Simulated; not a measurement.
**Single-point calculation, with input and output: CHBCl (charge +1)**

- system: CHBCl, charge +1, SMILES B=[C+]Cl
- method: RKS PBE-D4/def2-TZVPP

The geometry is a minimum found at another level. The geometry comes from this level: PBE0-D4/def2-TZVP.

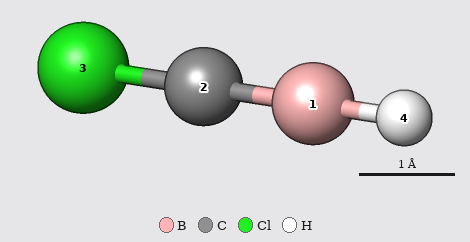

**Figure 1.** The input geometry (ball-and-stick view, seen at an oblique angle; atoms are numbered from 1 in the order of the input).

Input:
```yaml
crystal:
  periodic: [false, false, false]
  atoms:
    - {symbol: B, position_ang: [-0.370232, 0.625227, -0.328893]}
    - {symbol: C, position_ang: [0.283200, -0.477806, 0.251493]}
    - {symbol: Cl, position_ang: [1.000306, -1.690436, 0.888787]}
    - {symbol: H, position_ang: [-0.913274, 1.543015, -0.811388]}
basis:
  gaussian: {orbitals: def2-TZVPP}
total_charge: 1
hamiltonian: {xc: pbe, dispersion: d4}
```

Launch command:
```bash
dft run in.yaml --threads 2 --pin off --events-out ev --progress --plain --max-ram 4352MiB
```

The program's output:
```
Functional definition: PBE
  name "PBE"
  cite "Perdew, Burke & Ernzerhof, Phys. Rev. Lett. 77, 3865 (1996) doi:10.1103/PhysRevLett.77.3865"
  parent pbe
  parameter kappa = 0.804
  parameter beta = 0.06672455060314922
  exchange = pbe_x(kappa = kappa, mu = beta*pi^2/3)
  correlation = pbe_c(beta = beta)
702 factors; their error is unknown
mean field evaluation 1: about -14217.9434 eV, gradient 7.9e1 eV
mean field evaluation 2: about -14186.6876 eV, gradient 1.2e2 eV
mean field evaluation 4: about -14231.5117 eV, gradient 1.7e1 eV
mean field evaluation 8: about -14232.2946 eV, gradient 4.1e0 eV
mean field evaluation 16: about -14232.3140 eV, gradient 9.3e-5 eV
mean field evaluation 32: about -14232.3140 eV, gradient 1.4e-1 eV
mean field evaluation 64: about -14232.3140 eV, gradient 3.5e-4 eV
mean field -14232.31400329 eV, -523.0278926121 hartree, gradient 1.4e-7 eV, S^2 0.000000; 3 other end points of the search recorded, 0 dependent functions left out
reference -14232.31403573 eV, -523.0278938041 hartree; 14, 14 occupied and 104, 104 virtual orbitals, 702 factors
Total energy: -14232.36716445 eV, -523.0298462487 hartree
```

Results in brief:

| quantity | value |
| --- | --- |
| outcome | converged |
| total energy | −14232.3672 eV |
| mean-field energy | −14232.3140 eV |
| dispersion energy | −0.0531 eV |
| SCF solution under orbital rotations | stable |
| hardware | 2 threads of Arm Neoverse V1, 23 GiB of memory available, shared host |
| wall time | 15 s (CPU time 29 s) |
| peak memory | 0.16 GiB |
